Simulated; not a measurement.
# W12CO: 6 runs along one coordinate

System: W12CO (slab, 14 atoms in the cell).
Method: DFT PBE, scalar-relativistic, plane waves, PAW, no spin polarisation.

The 6 runs differ only in the geometry, by a shift of atoms along one path in a fixed cell. The shift s is measured from run 4: C13 moves along the Cartesian direction (0.00, 0.00, 1.00), and O14 with it in fixed proportion. The structure derives from an entry of the Crystallography Open Database.

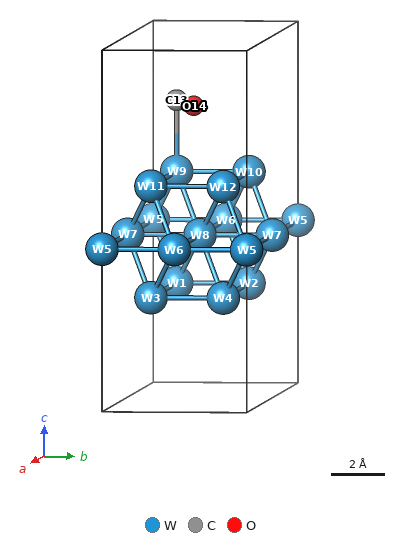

Figure 1. The structure of run 4 (ball-and-stick view of the cell of the calculation, with the vacuum cut short, seen slightly off an axis; atoms are numbered from 1 in the order of the input).

**Input of run 4**
```yaml
crystal:
  lattice:
    - [5.5140853208, 0.0, 0.0]
    - [-1.8380284403, 5.1987294965, 0.0]
    - [0.0, 0.0, 22.356005068]
  atoms:
    - { symbol: W, position: [0.25, 0.25, 0.1789228437] }
    - { symbol: W, position: [0.25, 0.75, 0.1789228437] }
    - { symbol: W, position: [0.75, 0.25, 0.1789228437] }
    - { symbol: W, position: [0.75, 0.75, 0.1789228437] }
    - { symbol: W, position: [0.0, 0.0, 0.2763477072] }
    - { symbol: W, position: [0.0, 0.5, 0.2763477072] }
    - { symbol: W, position: [0.5, 0.0, 0.2763477072] }
    - { symbol: W, position: [0.5, 0.5, 0.2763477072] }
    - { symbol: W, position: [0.25, 0.25, 0.3737700471] }
    - { symbol: W, position: [0.25, 0.75, 0.3737700471] }
    - { symbol: W, position: [0.75, 0.25, 0.3737700471] }
    - { symbol: W, position: [0.75, 0.75, 0.3737700471] }
    - { symbol: C, position: [0.25, 0.25, 0.4981214235] }
    - { symbol: O, position: [0.4321860581, 0.4321860581, 0.4981214235] }
basis:
  ecutwfc: 420
kpoints:
  mp_grid: { grid: [5, 5, 1] }
hamiltonian:
  xc: pbe
scf:
  occupations: { method: gaussian, width: 0.1 }
output:
  forces: true
  eigenvalues: true
efield:
  axis: 3
  dipole_correction: true
  ramp_width: 0.04
```

Command:
```bash
dft run input.yaml --threads 4 --pin off --max-ram 12288MiB --backend cpu --events-out ev --progress --plain --runs-dir out
```

Run 2 differs from it as follows:
```diff
-    - { symbol: C, position: [0.25, 0.25, 0.4981214235] }
-    - { symbol: O, position: [0.4321860581, 0.4321860581, 0.4981214235] }
+    - { symbol: C, position: [0.25, 0.25, 0.4766506822] }
+    - { symbol: O, position: [0.4321860581, 0.4321860581, 0.4766506822] }
```

**Results, with one run withheld**

| run | shift s of C13 (Å) | free energy per atom, from the lowest run given (meV) | force along the path (eV/Å) |
| --- | --- | --- | --- |
| 1 | −0.7000 | 52.07 | 2.595 |
| 2 | −0.4800 | ? | ? |
| 3 | −0.2600 | 19.49 | 0.372 |
| 4 | 0.0000 | 13.29 | 0.320 |
| 5 | 0.3500 | 5.96 | 0.248 |
| 6 | 0.8500 | 0.00 | 0.096 |

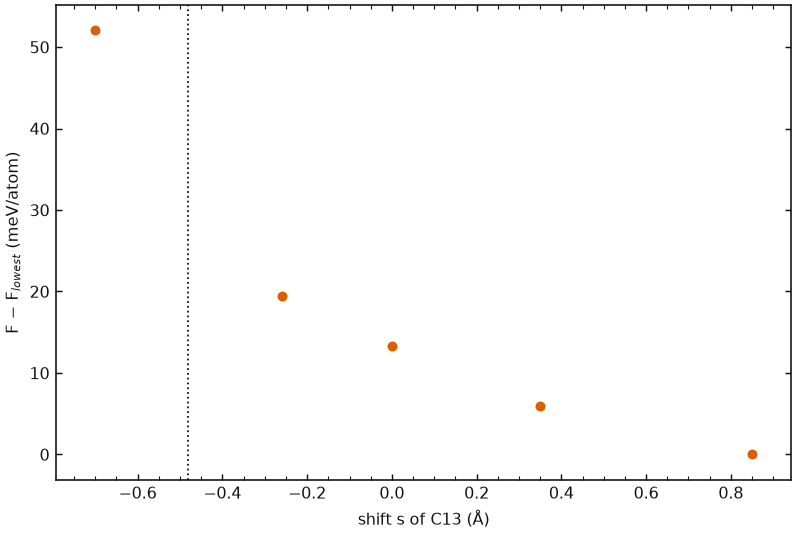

Figure 2. Free energy per atom of the runs given; the dotted line marks run 2.

Fit the runs given and predict run 2.

A cubic polynomial in the coordinate, fitted to the 5 runs given, misses them by at most 1.39 meV per atom. With x = s − 0.0480, it reads F = 10.866 − 20.21 x + 27.917 x² − 24.653 x³ (meV per atom). At run 2 it gives 32.95 meV per atom, and the run itself gives 27.85. The slope of the fit gives a force −dF/ds of 0.984 eV/Å along the path (summed over the atoms that move), and the printed forces give 0.817 eV/Å. The fit has no minimum inside this range. So low a polynomial doesn't follow these energies more closely.

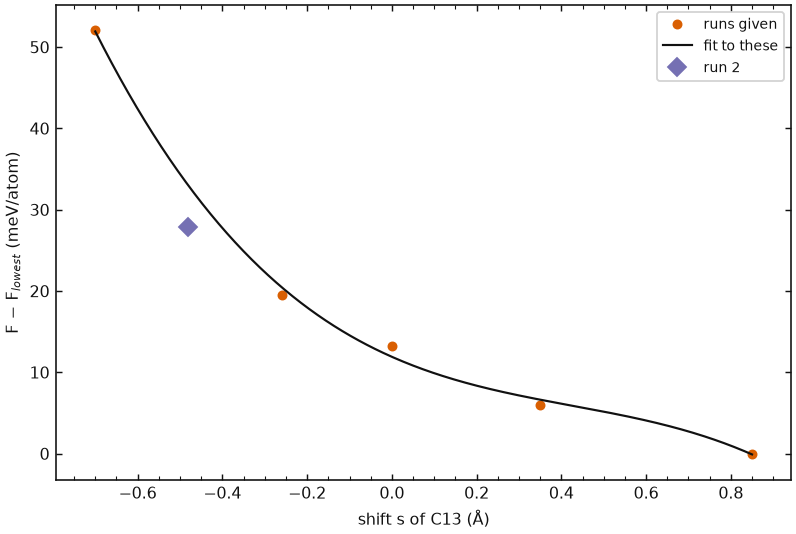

Figure 3. The fit and the withheld run.

**Output, shortened to warnings, some set-up lines, iterations and results (run 2)**
```
Basis set: ecut = 420 eV, 12555 PW (Γ), exchange–correlation on 80×80×300 points (8 copies of the dense FFT grid, shifted against one another)
Symmetry: 2 space group operations
k-points: 9 of 25 (time reversal used)
Initial density: superposition of atomic densities (neutral atoms: chi_scale 0, normalization atom), corrected by the library's trained network
[...]
SCF iter   1: F=—  HF=-125422.234021 eV  |F-HF|=—  |Δ(HF+E_count)|=         —  Δρ=9.19e-3  dr2=2.79e0  ethr=1.77e-3  p=-0.007 e·Å  D=-2.01e-3 V/Å  ΔV_dip=0.04 eV  …
SCF iter   2: F=—  HF=-125422.084039 eV  |F-HF|=—  |Δ(HF+E_count)|=   1.50e-1  Δρ=5.28e-3  dr2=9.06e-1  ethr=1.57e-3  p=0.080 e·Å  D=2.27e-2 V/Å  ΔV_dip=-0.51 eV  …
SCF iter   3: F=—  HF=-125422.021222 eV  |F-HF|=—  |Δ(HF+E_count)|=   6.28e-2  Δρ=7.17e-4  dr2=1.12e-2  ethr=5.09e-4  p=0.057 e·Å  D=1.61e-2 V/Å  ΔV_dip=-0.36 eV  …
SCF iter   4: F=—  HF=-125422.023550 eV  |F-HF|=—  |Δ(HF+E_count)|=   2.33e-3  Δρ=3.15e-4  dr2=2.00e-3  ethr=6.27e-6  p=0.064 e·Å  D=1.80e-2 V/Å  ΔV_dip=-0.40 eV  …
SCF iter   5: F=—  HF=-125422.023534 eV  |F-HF|=—  |Δ(HF+E_count)|=   1.63e-5  Δρ=8.56e-5  dr2=1.12e-4  ethr=1.12e-6  p=0.064 e·Å  D=1.81e-2 V/Å  ΔV_dip=-0.40 eV  …
SCF iter   6: F=—  HF=-125422.023570 eV  |F-HF|=—  |Δ(HF+E_count)|=   3.67e-5  Δρ=4.96e-5  dr2=3.91e-5  ethr=6.30e-8  p=0.064 e·Å  D=1.80e-2 V/Å  ΔV_dip=-0.40 eV  …
SCF iter   7: F=—  HF=-125422.023651 eV  |F-HF|=—  |Δ(HF+E_count)|=   8.07e-5  Δρ=1.17e-5  dr2=2.16e-6  ethr=2.20e-8  p=0.064 e·Å  D=1.79e-2 V/Å  ΔV_dip=-0.40 eV  …
SCF iter   8: F=—  HF=-125422.023652 eV  |F-HF|=—  |Δ(HF+E_count)|=   1.41e-6  Δρ=5.72e-6  dr2=8.54e-7  ethr=1.21e-9  p=0.063 e·Å  D=1.79e-2 V/Å  ΔV_dip=-0.40 eV  …
SCF iter   9: F=-125422.023653 eV  HF=-125422.023653 eV  |F-HF|=1.13e-8  |Δ(HF+E_count)|=   2.39e-7  Δρ=1.97e-6  dr2=8.23e-8  ethr=5.62e-11  p=0.063 e·Å  D=1.79e-2 V/Å  …
SCF 1 converged in 9 iterations: F = -125422.023653 eV  dr2 = 8.23e-8
SCF converged after 9 iterations
Free energy (F): -125422.023653 eV
Harris-Foulkes:  -125422.023653 eV  (|F-HF|=1.13e-8)
Internal energy: -125421.960215 eV  (E = F + TS)
E sigma→0 (E₀):  -125421.991934 eV
Entropy (-TS):   -0.063438 eV (-4.531 meV/atom)
Fermi energy:    3.819272 eV
Dipole field:    D = 0.017990 V/Å  (p = 0.063714 e·Å, saw-weighted, corrected)
Work function:   Φ+ = 4.4786 eV   Φ− = 4.8808 eV
Levels:          The Fermi level and band energies are counted from a zero that moves with the ramp; work functions are not
--- Per-component energies (eV) ---
  E_band       = -4159.070136
  E_kinetic    = 5631.181012
  E_local      = -182959.672525  (includes V_loc(G=0)·N_el)
  E_nonlocal   = 93.773417
  E_hartree    = 88803.483487
  E_xc         = -3305.526708
  E_vxc        = -2992.994892  (∫ρ·V_xc dr)
  E_paw        = -103006.941528  (= ΣΔE_a)
  E_vpaw       = -1541.194137  (= ΣTr[D̂ρ^β])
  E_aug_tail   = 0.001697  (compensation charges beyond the density's cutoff)
  E_efield     = 0.000573  (sawtooth field / dipole correction)
  E_vefield    = 2.878098  (∫n·V_field dr)
  E_ewald      = 69321.740360
  E_smearing   = -0.063438  (= −TS)
  E_closure    = -0.000000  (closes the sum)
  Σ components = -125422.023653   (vs F -125422.023653, Δ=0.00e0)
--- Forces (eV/Å), atoms counted from 1 ---
  atom   1  W      0.02490248     0.03521742     0.00589934
  atom   2  W      0.05227659    -0.03317639    -0.07339272
  atom   3  W     -0.04870453     0.03822805    -0.07339272
  atom   4  W     -0.01297903    -0.01835512     0.00048901
  atom   5  W     -0.19865889    -0.28094610    -0.06301952
  atom   6  W      0.01071956    -0.00304715     0.06485574
  atom   7  W     -0.00644607     0.00909078     0.06485574
  atom   8  W      0.13586969     0.19214876    -0.18629779
  atom   9  W     -0.06916107    -0.09780852     0.78440393
  atom  10  W     -0.16011748     0.20739720    -0.43136990
  atom  11  W      0.24890845    -0.08182781    -0.43136990
  atom  12  W      0.05821026     0.08232174    -0.47917731
  atom  13  C     -0.78489453    -1.11000850    -0.06203247
  atom  14  O      0.75007722     1.06076938     0.87945391
  max |Σ_I F_I| component: 9.47e-5 eV/Å
```

Notes: Spin–orbit coupling is left out, which matters for W.

Cost: 6 timed runs behind this (PBE single point; inputs of 14 atoms) needed 18 to 20 s of wall time each (median 19 s), on 4 threads of Arm Neoverse V1. The hosts were shared, so the times are rough. The program was a development build.
